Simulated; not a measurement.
# Formation energy of Ta_Al in AlP

Ta on an Al site (Ta_Al) in AlP (F4̄3m), in a supercell of 54 atoms. The total energies were computed with r²SCAN. Formation energies are given with chemical potentials of the pure elements. For Al that is the Al-rich limit. Other conditions shift all charge states alike, by an amount that depends on the compounds of Ta too. The solid line is the lowest formation energy, dotted lines continue each charge state, and the slope is the charge.

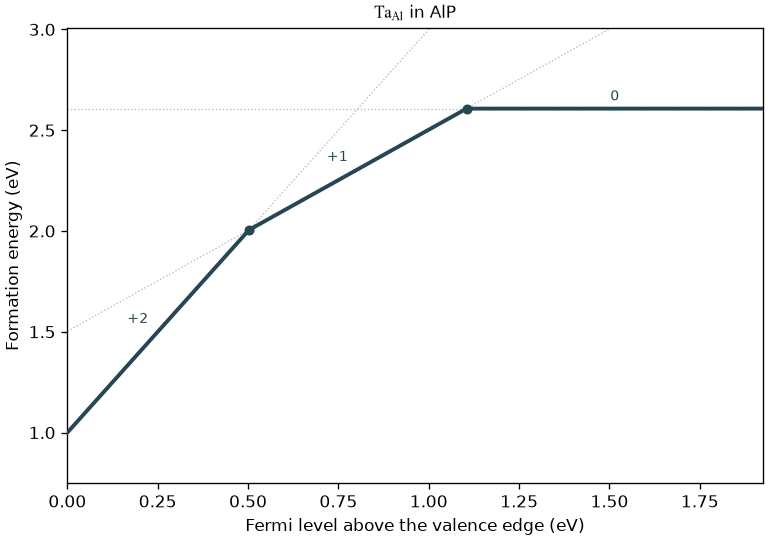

From the valence edge to the conduction edge the lowest charge state goes +2 → +1 → 0. The transition levels are ε(+2/+1) = 0.50 eV and ε(+1/0) = 1.10 eV, counted from the valence edge.

Charge states from +2 to −1 were run. In charge state −1 carriers would sit in a band of the host, so it is left out. Charged states carry corrections for the periodic images and the potential's zero, of up to 1.10 eV. The gap is 1.92 eV in r²SCAN, as a rule still less than the measured one. The chemical potential of Ta is that of the pure element; where a compound with the host's elements holds it more firmly, the true limit is lower, which raises all these energies alike and leaves the levels alone.

Measured cost of this study's runs, whether or not they are used above, all on 4 threads of Arm Neoverse V1, shared host:

| run | level | formula | atoms | charge | k-mesh | cutoff | runs | wall time |
| --- | --- | --- | --- | --- | --- | --- | --- | --- |
| relaxation of atoms | r2SCAN, spin-polarised | TaAl26P27 | 54 | -1 | 2×2×2 | 500 eV | 1 | 9.2 min |
| relaxation of atoms | r2SCAN | TaAl26P27 | 54 | 0 | 2×2×2 | 500 eV | 1 | 5.5 min |
| relaxation of atoms | r2SCAN, spin-polarised | TaAl26P27 | 54 | +1 | 2×2×2 | 500 eV | 1 | 13 min |
| relaxation of atoms | r2SCAN | TaAl26P27 | 54 | +2 | 2×2×2 | 500 eV | 1 | 3.7 min |
| relaxation of atoms | r2SCAN, spin-polarised | TaAl26P27 | 54 | 0 | 2×2×2 | 500 eV | 1 | 8.4 min |
| relaxation of atoms | r2SCAN | AlP | 2 | 0 | 6×6×6 | 500 eV | 1 | 1.7 s |
| SCF and fields at the nuclei, from a saved state | r2SCAN, spin-polarised | TaAl26P27 | 54 | -1 | 2×2×2 | 500 eV | 1 | 96 s |
| SCF, from a saved state | r2SCAN | TaAl26P27 | 54 | 0 | 2×2×2 | 500 eV | 4 | 61 s to 2.7 min each |
| SCF and fields at the nuclei, from a saved state | r2SCAN, spin-polarised | TaAl26P27 | 54 | +1 | 2×2×2 | 500 eV | 1 | 95 s |
| SCF, from a saved state | r2SCAN | TaAl26P27 | 54 | +2 | 2×2×2 | 500 eV | 1 | 43 s |
| SCF and fields at the nuclei, from a saved state | r2SCAN, spin-polarised | TaAl26P27 | 54 | 0 | 2×2×2 | 500 eV | 1 | 1.8 min |
| SCF and bands | r2SCAN | AlP | 2 | 0 | 6×6×6 | 500 eV | 1 | 2.7 s |
| place-levels (post-processing) | r2SCAN | TaAl26P27 | 54 | 0 | – | – | 1 | 0.47 s |

Each time is that of one step. Some steps read the files of earlier runs, which need not all be listed here.
